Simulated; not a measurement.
# Atoms in SrTeO₃

SrTeO₃, monoclinic, space group P2₁/c (No. 14); a = 6.919 Å, b = 7.304 Å, c = 8.758 Å and β = 125.9°. The picture shows the structure after relaxing cell and atoms with PBE.

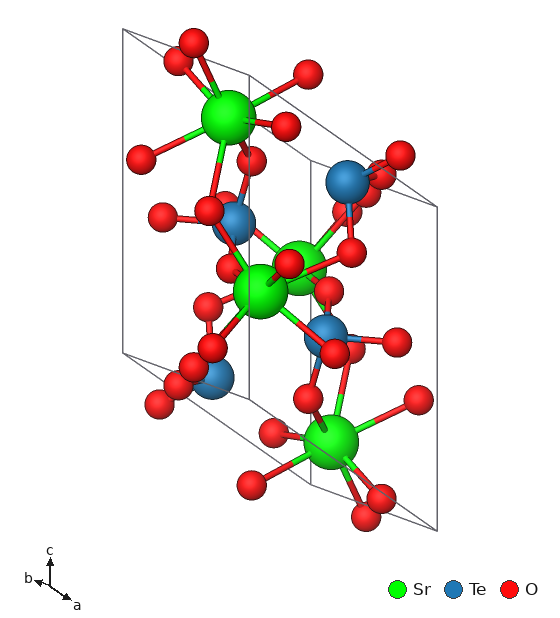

The frame is the conventional cell. Atoms beyond the cell are drawn where they complete the neighbours of those inside.

**How many O atoms surround each Sr, and how far away?** Seven O, 2.55–2.87 Å away.

**How many O atoms surround each Te, and how far away?** Three O, 1.89–1.90 Å away.

Whether SrTeO₃ takes this structure at room conditions isn't tested here.

The run (cell relaxation, PBE, SrTeO3, 20 atoms, k-mesh 5×4×4, cutoff 420 eV) took 4.2 min on 4 threads of Arm Neoverse V1, shared host.
